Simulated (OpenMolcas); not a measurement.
## Multiconfigurational calculation, with input and output: V³⁺

- system: V³⁺, among 6 point charges of −1 e at 2.1 Å, tetragonal octahedron (D4h), axial distortion 0.93, whose field is part of the energies.
- method: state-averaged CASSCF, active space 2 electrons in the shell 3d, basis ANO-RCC-VDZP, DKH2 scalar Hamiltonian, spin-orbit coupling by RASSI with atomic mean-field integrals (OpenMolcas)

**The program's output (extracts)**
```
--- SEWARD ---
Basis set label: V.ANO-RCC...5S4P2D1F.

      Electronic valence basis set:
      ------------------
      Associated Effective Charge  23.000000 au
      Associated Actual Charge     23.000000 au
      Nuclear Model: Point charge

      Shell  nPrim  nBasis  Cartesian Spherical Contaminant
         s      21       5        X
         p      15       4        X
         d      10       2                 X
         f       6       1                 X
                  Relativistic Douglas-Kroll-Hess integrals:
                    - DKH order of Hamiltonian: 2
                    - DKH order of Properties : 0
                  Atomic mean-field integrals
--- RASSCF ---
Wave function specifications:
      -----------------------------

      Number of closed shell electrons          18
      Number of electrons in active shells       2
      Max number of holes in RAS1 space          0
      Max nr of electrons in RAS3 space          0
      Number of inactive orbitals                9
      Number of active orbitals                  5
      Number of secondary orbitals              20
      Spin quantum number                      1.0
      State symmetry                             1
Orbital specifications:
      -----------------------

      Symmetry species                           1   2
                                                ag  au
      Frozen orbitals                            0   0
      Inactive orbitals                          3   6
      Active orbitals                            5   0
      RAS1 orbitals                              0   0
      RAS2 orbitals                              5   0
      RAS3 orbitals                              0   0
      Secondary orbitals                         7  13
      Deleted orbitals                           0   0
      Number of basis functions                 15  19
      Number of CSFs                            10
      Number of root(s) required                10
      Iter CI   SX   CI       RASSCF       Energy    max ROT     max BLB   max BLB  Level Ln srch  Step   QN
          iter iter root      energy       change     param      element    value   shift minimum  type update
 Nr of preliminary CI iterations:   1
        1   1    6    0  -950.83861596    0.00E+00   2.30E-01*   6  12 2 -3.30E-01*  0.26   0.00    SX    NO
        2   1    6    0  -951.00249923   -1.64E-01*  1.25E-02    4  10 2  1.05E-01*  0.43   0.00    SX    NO
        3   1    5    0  -951.00690586   -4.41E-03* -7.86E-03    2  11 2  6.66E-03*  0.41   0.00    SX    NO
        4   1    5    0  -951.00706644   -1.61E-04* -6.87E-04    4  10 2  3.73E-03*  0.42   0.00    SX    NO
        5   1    4    0  -951.00707387   -7.42E-06* -4.49E-04    4  10 2  4.23E-04*  0.42   1.21    QN   YES
        6   1    3    0  -951.00707428   -4.13E-07* -1.75E-05    4   7 2 -2.87E-05   0.42   0.98    QN   YES
        7   1    3    0  -951.00707428   -8.70E-10  -1.27E-06    5   8 2 -5.44E-06   0.42   1.10    QN   YES
      Convergence after  7 iterations
        8   1    3    0  -951.00707428   -2.43E-11  -1.27E-06    6  12 2 -7.02E-07   0.42   1.10    QN   YES
      Natural orbitals and occupation numbers for root  1
      sym 1:   0.906363   0.906363   0.000000   0.093637   0.093637
      Natural orbitals and occupation numbers for root  2
      sym 1:   0.906363   0.093637   0.093637   0.906363  -0.000000
      Natural orbitals and occupation numbers for root  3
      sym 1:   0.188099   0.811901   0.000000   0.811901   0.188099
::    RASSCF root number  1 Total energy:   -951.03746582
::    RASSCF root number  2 Total energy:   -951.03746582
::    RASSCF root number  3 Total energy:   -951.03561959
::    RASSCF root number  4 Total energy:   -951.02772817
::    RASSCF root number  5 Total energy:   -951.02772817
::    RASSCF root number  6 Total energy:   -951.02594396
::    RASSCF root number  7 Total energy:   -951.01548839
::    RASSCF root number  8 Total energy:   -950.95960207
::    RASSCF root number  9 Total energy:   -950.95185040
::    RASSCF root number 10 Total energy:   -950.95185040
--- RASSCF ---
Wave function specifications:
      -----------------------------

      Number of closed shell electrons          18
      Number of electrons in active shells       2
      Max number of holes in RAS1 space          0
      Max nr of electrons in RAS3 space          0
      Number of inactive orbitals                9
      Number of active orbitals                  5
      Number of secondary orbitals              20
      Spin quantum number                      0.0
      State symmetry                             1
Orbital specifications:
      -----------------------

      Symmetry species                           1   2
                                                ag  au
      Frozen orbitals                            0   0
      Inactive orbitals                          3   6
      Active orbitals                            5   0
      RAS1 orbitals                              0   0
      RAS2 orbitals                              5   0
      RAS3 orbitals                              0   0
      Secondary orbitals                         7  13
      Deleted orbitals                           0   0
      Number of basis functions                 15  19
      Number of CSFs                            15
      Number of root(s) required                15
      Iter CI   SX   CI       RASSCF       Energy    max ROT     max BLB   max BLB  Level Ln srch  Step   QN
          iter iter root      energy       change     param      element    value   shift minimum  type update
 Nr of preliminary CI iterations:   1
        1   1    4    0  -950.93458778    0.00E+00   1.57E-02    4  11 1 -6.89E-03*  0.41   0.00    SX    NO
        2   1    5    0  -950.93519220   -6.04E-04* -1.32E-03    6  12 2 -6.74E-03*  0.40   0.00    SX    NO
        3   1    4    0  -950.93522128   -2.91E-05*  7.02E-04    6  12 2 -7.10E-04*  0.40   0.00    SX    NO
        4   1    4    0  -950.93522302   -1.74E-06*  1.26E-04    6  12 2 -3.17E-04*  0.40   0.00    SX    NO
        5   1    4    0  -950.93522313   -1.13E-07*  5.46E-05    6  12 2 -5.89E-05   0.40   1.34    QN   YES
        6   1    3    0  -950.93522314   -8.25E-09   2.67E-06    6  12 2 -2.54E-06   0.40   0.99    QN   YES
      Convergence after  6 iterations
        7   1    3    0  -950.93522314   -1.84E-11   2.67E-06    5  11 2  8.80E-07   0.40   0.99    QN   YES
      Natural orbitals and occupation numbers for root  1
      sym 1:   0.361076   0.638924   0.361076   0.000000   0.638924
      Natural orbitals and occupation numbers for root  2
      sym 1:   0.638924   0.638924   0.000000   0.361076   0.361076
      Natural orbitals and occupation numbers for root  3
      sym 1:   1.062423   0.247759   0.246370   0.195688   0.247759
::    RASSCF root number  1 Total energy:   -950.97247861
::    RASSCF root number  2 Total energy:   -950.97247861
::    RASSCF root number  3 Total energy:   -950.96961755
::    RASSCF root number  4 Total energy:   -950.96945162
::    RASSCF root number  5 Total energy:   -950.96569975
::    RASSCF root number  6 Total energy:   -950.93835297
::    RASSCF root number  7 Total energy:   -950.93835297
::    RASSCF root number  8 Total energy:   -950.93732993
::    RASSCF root number  9 Total energy:   -950.93524645
::    RASSCF root number 10 Total energy:   -950.93500075
::    RASSCF root number 11 Total energy:   -950.92737785
::    RASSCF root number 12 Total energy:   -950.92655217
::    RASSCF root number 13 Total energy:   -950.92655217
::    RASSCF root number 14 Total energy:   -950.92265434
::    RASSCF root number 15 Total energy:   -950.79120130
--- RASSI ---
SPIN-FREE ENERGIES:
  (Shifted by EMIN (a.u.) =       -951.0374658152)

 SF State       Relative EMIN(au)   Rel lowest level(eV)    D:o, cm**(-1)      L_eff

     1             0.0000000000        0.0000000000              0.0000         3.0
     2             0.0000000000        0.0000000000              0.0000         3.0
     3             0.0018462212        0.0502382374            405.1987         3.0
     4             0.0097376403        0.2649746909           2137.1650         3.0
     5             0.0097376403        0.2649746909           2137.1650         3.0
     6             0.0115218520        0.3135255651           2528.7542         3.0
     7             0.0219774202        0.5980360705           4823.4862         3.0
    11             0.0649872014        1.7683918381          14263.0421         2.1
    12             0.0649872014        1.7683918381          14263.0421         2.1
    13             0.0678482681        1.8462454307          14890.9736         2.3
    14             0.0680141949        1.8507605268          14927.3903         2.1
    15             0.0717660673        1.9528541779          15750.8312         2.2
     8             0.0778637476        2.1187805108          17089.1173         1.0
    10             0.0856154172        2.3297141866          18790.4121         1.0
     9             0.0856154172        2.3297141866          18790.4121         1.0
    16             0.0991128405        2.6969977860          21752.7541         4.0
    17             0.0991128405        2.6969977860          21752.7541         4.0
    18             0.1001358824        2.7248361740          21977.2859         4.0
    19             0.1022193652        2.7815306295          22434.5575         3.9
    20             0.1024650683        2.7882165509          22488.4831         4.0
    21             0.1100879647        2.9956461288          24161.5155         3.9
    22             0.1109136424        3.0181139647          24342.7308         4.0
    23             0.1109136424        3.0181139647          24342.7308         4.0
    24             0.1148114717        3.1241793026          25198.2054         3.9
    25             0.2462645197        6.7011989656          54048.8147         0.2
     Dipole printing threshold changed to   1.00000000E+00
Eigenvalues of complex Hamiltonian:
   -----------------------------------
  (Shifted by EMIN (a.u.) =       -951.0374658152)

 SO State       Relative EMIN(au)   Rel lowest level(eV)    D:o, cm**(-1)     J-value

     1            -0.0011785880        0.0000000000              0.0000         1.7
     2            -0.0010525967        0.0034283985             27.6519         1.9
     3            -0.0002665166        0.0248187270            200.1765         2.0
     4            -0.0002665166        0.0248187270            200.1765         2.0
     5             0.0001760615        0.0368618909            297.3112         1.9
     6             0.0008726355        0.0558166333            450.1915         2.1
     7             0.0018880762        0.0834481845            673.0550         3.1
     8             0.0018880762        0.0834481845            673.0550         3.1
     9             0.0022788714        0.0940822633            758.8246         3.2
    10             0.0096099542        0.2935711892           2367.8113         2.5
    11             0.0096236884        0.2939449149           2370.8256         2.6
    12             0.0096647928        0.2950634239           2379.8470         2.8
    13             0.0096647928        0.2950634239           2379.8470         2.8
    14             0.0098304647        0.2995715852           2416.2078         2.6
    15             0.0100543291        0.3056632446           2465.3403         2.9
    16             0.0116024106        0.3477886894           2805.1050         2.8
    17             0.0116024106        0.3477886894           2805.1050         2.8
    18             0.0118144401        0.3535583069           2851.6401         3.1
    19             0.0221191281        0.6339631518           5113.2577         2.9
    20             0.0221299653        0.6342580451           5115.6361         2.6
    21             0.0221299653        0.6342580451           5115.6361         2.6
    22             0.0649217256        1.7986811651          14507.3420         1.9
    23             0.0649217256        1.7986811651          14507.3420         1.9
    24             0.0677217144        1.8748727416          15121.8685         2.1
    25             0.0679474822        1.8810161962          15171.4188         1.1
    26             0.0716496091        1.9817561996          15983.9417         1.4
    27             0.0778881704        2.1515161018          17353.1477         1.4
    28             0.0778954192        2.1517133512          17354.7386         1.2
    29             0.0778954192        2.1517133512          17354.7386         1.2
    30             0.0851272873        2.3485025077          18941.9502         1.0
    31             0.0852127589        2.3508283098          18960.7090         1.2
    32             0.0856881452        2.3637642277          19065.0442         1.4
    33             0.0856881452        2.3637642277          19065.0442         1.4
    34             0.0862061343        2.3778594305          19178.7297         1.0
    35             0.0862408871        2.3788051013          19186.3571         1.0
    36             0.0991281400        2.7294851175          22014.7821         2.8
    37             0.0991281400        2.7294851175          22014.7821         2.8
    38             0.1001457285        2.7571751120          22238.1170         1.6
    39             0.1022364450        2.8140664052          22696.9762         1.7
    40             0.1024787285        2.8206592768          22750.1513         3.5
    41             0.1101054630        3.0281932953          24424.0261         3.4
Weights of the five most important spin-orbit-free states for each spin-orbit state.

 SO State  Total energy (au)           Spin-free states, spin, and weights
 -------------------------------------------------------------------------------------------------------
    1        -0.001179       2 1.0  0.4922    1 1.0  0.4922    6 1.0  0.0098    5 1.0  0.0027    4 1.0  0.0027
    2        -0.001053       2 1.0  0.4964    1 1.0  0.4964    4 1.0  0.0034    5 1.0  0.0034   14 0.0  0.0002
    3        -0.000267       2 1.0  0.7019    1 1.0  0.2058    3 1.0  0.0853    6 1.0  0.0057    5 1.0  0.0009
    4        -0.000267       1 1.0  0.7019    2 1.0  0.2058    3 1.0  0.0853    6 1.0  0.0057    4 1.0  0.0009
    5         0.000176       1 1.0  0.3270    2 1.0  0.3270    3 1.0  0.3199    5 1.0  0.0129    4 1.0  0.0129
    6         0.000873       1 1.0  0.4954    2 1.0  0.4954    4 1.0  0.0046    5 1.0  0.0046   18 0.0  0.0001
    7         0.001888       3 1.0  0.8976    2 1.0  0.0432    1 1.0  0.0428    5 1.0  0.0079    4 1.0  0.0079
    8         0.001888       3 1.0  0.8976    1 1.0  0.0432    2 1.0  0.0428    4 1.0  0.0079    5 1.0  0.0079
    9         0.002279       3 1.0  0.6515    1 1.0  0.1699    2 1.0  0.1699    4 1.0  0.0043    5 1.0  0.0043
   10         0.009610       5 1.0  0.4589    4 1.0  0.4589    6 1.0  0.0802    1 1.0  0.0009    2 1.0  0.0009
   11         0.009624       4 1.0  0.4903    5 1.0  0.4903    7 1.0  0.0122    2 1.0  0.0035    1 1.0  0.0035
   12         0.009665       5 1.0  0.9173    6 1.0  0.0567    3 1.0  0.0161    7 1.0  0.0093   11 0.0  0.0003
```

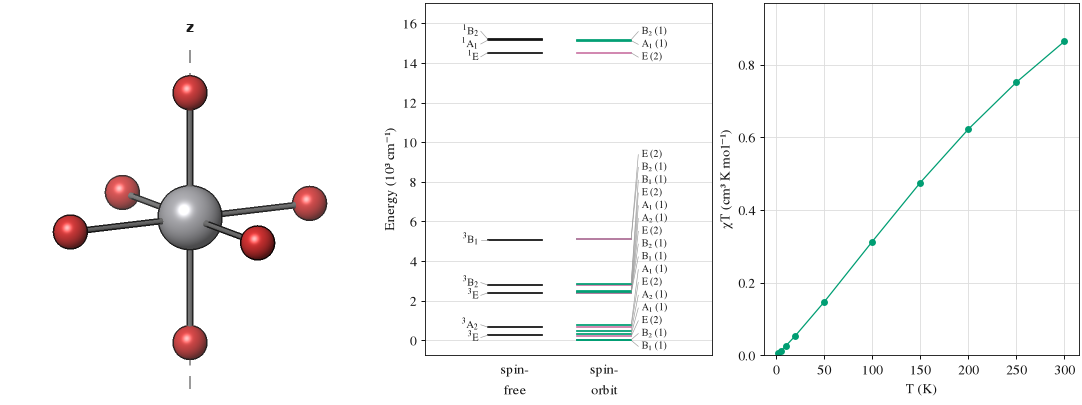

**Figure 1.** V³⁺ (3d²) among 6 point charges of −1 e at 2.1 Å, arranged as: tetragonal octahedron (D4h), axial distortion 0.93, with its levels and susceptibility. Labels give the representation in O, Td, D4 or D3 as the site allows (double group for half-integer spin) where it could be assigned and, in brackets, the degeneracy; spin-free states, where drawn, share the zero of the spin-orbit levels. Powder susceptibility by Van Vleck's formula. The ground level is B₁, non-degenerate, 100 % from states of spin multiplicity 3. The next level lies at 28 cm⁻¹ (B₂). The lowest spin-free state is ³E, from the free-ion F term; of the same spin there follow at 405 cm⁻¹ (³A₂), 2,140 cm⁻¹ (³E) and 2,530 cm⁻¹ (³B₂) above it. χT is 0.00510 cm³ K mol⁻¹ at 2 K and 0.864 at 300 K, an effective moment of 2.63 μB.

**Input file**
```
&GATEWAY
Coord
1

V 0.0 0.0 0.0
Basis=ANO-RCC-VDZP
Group=XYZ
NoMove
AngMom=0.0 0.0 0.0
AMFI
XField
3 Angstrom 0
2.100000 0.000000 0.000000 -1.000000
0.000000 2.100000 0.000000 -1.000000
0.000000 0.000000 1.953000 -1.000000
&SEWARD
&RASSCF
FileOrb=start.orb
Symmetry=1
Spin=3
nActEl=2 0 0
Inactive=3 6
Ras2=5 0
CIRoot=10 10 1
SDav=10
CIMx=300
Iter=120 100
PrWF=0.3
OrbListing=Nothing
MaxOrb=0
>>> COPY $Project.JobIph JOB001
&RASSCF
FileOrb=start.orb
Symmetry=1
Spin=1
nActEl=2 0 0
Inactive=3 6
Ras2=5 0
CIRoot=15 15 1
SDav=15
CIMx=300
Iter=120 100
PrWF=0.3
OrbListing=Nothing
MaxOrb=0
>>> COPY $Project.JobIph JOB002
&RASSI
NrOfJobIphs=2 10 15
1 2 3 4 5 6 7 8 9 10
1 2 3 4 5 6 7 8 9 10 11 12 13 14 15
IphNames
JOB001
JOB002
EJob
SpinOrbit
DIPRint=1.0
SOCoupling=1000.0
Subsets=2
Property=9
'ANGMOM' 1 'ANGMOM' 2 'ANGMOM' 3 'MLTPL  1' 1 'MLTPL  1' 2 'MLTPL  1' 3
'AMFI' 1 'AMFI' 2 'AMFI' 3
SOProperty=3
'ANGMOM' 1 'ANGMOM' 2 'ANGMOM' 3
```

The file start.orb holds starting orbitals from an earlier step. A driver script formed the levels outside the program, from RASSI's spin-orbit matrix and the active-space energies, averaged over the components of each term or state.

Run as:
```bash
OMP_NUM_THREADS=1 MOLCAS_MEM=1689 MOLCAS_PROJECT=a pymolcas a.inp > a.log  # once for each step of the input, in one work folder
```

**Results in brief**

| quantity | value |
| --- | --- |
| outcome | converged |
| energy of the lowest spin-free term | −951.03747 hartree |
| energy of the lowest spin-orbit level | −951.03864 hartree |
| largest spread among components of a term | 0.0 cm⁻¹ |
| hardware | 1 CPU thread, shared host |
| wall time | 5.1 s |

**Notes**

Without dynamic correlation the splittings between terms come out too large, often by 20 to 50 %. Limits: point charges lack covalency, field too small at true ligand charges.
